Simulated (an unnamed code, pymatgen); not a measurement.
# Which functional gets the lattice constants of PtSb₂ right?

Geversite (PtSb₂), cubic, space group Pa3̄ (No. 205); a = 6.442 Å, as measured (doi:10.1002/zaac.19946200302). The cell and the atoms were relaxed at zero pressure with three functionals in the unnamed code.

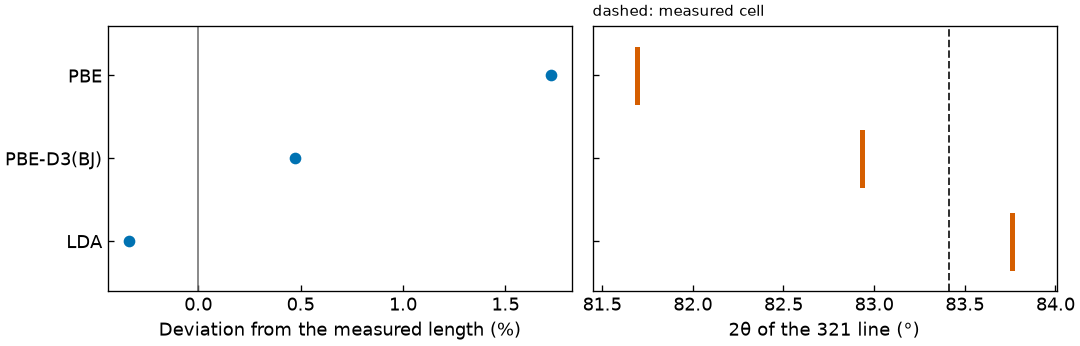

The volume deviates by −1.0 % with LDA, the smallest cell, to +5.3 % with PBE, the largest. The dispersion correction in PBE-D3(BJ) makes the cell's volume 3.6 % smaller than with PBE alone. In a powder pattern that matters: with Cr Kα radiation (2.2910 Å) the (321) line stands at 83.41° for the measured cell and between 81.69° and 83.76° for the computed ones, a smaller cell giving the larger angle. The computed cells leave out thermal expansion and zero-point motion, which usually make a real cell slightly larger; the temperature of the measurement isn't recorded.

| functional | a (Å) | volume (%) |
| --- | --- | --- |
| measured | 6.442 |  |
| LDA | 6.420 | −1.0 |
| PBE-D3(BJ) | 6.473 | +1.4 |
| PBE | 6.553 | +5.3 |

What the underlying runs cost (Sb2Pt), all on 4 threads of Arm Neoverse V1, shared host:

| program | run | level | atoms | k-mesh | cutoff | wall time |
| --- | --- | --- | --- | --- | --- | --- |
| pymatgen | X-ray powder pattern | – | – | – | – | 1.6 s |
| unnamed code | cell relaxation | PBE | 12 | 5×5×5 | 420 eV | 29 s |
| unnamed code | cell relaxation | PBE-D3(BJ) | 12 | 5×5×5 | 420 eV | 23 s |
| unnamed code | cell relaxation | LDA | 12 | 5×5×5 | 420 eV | 22 s |
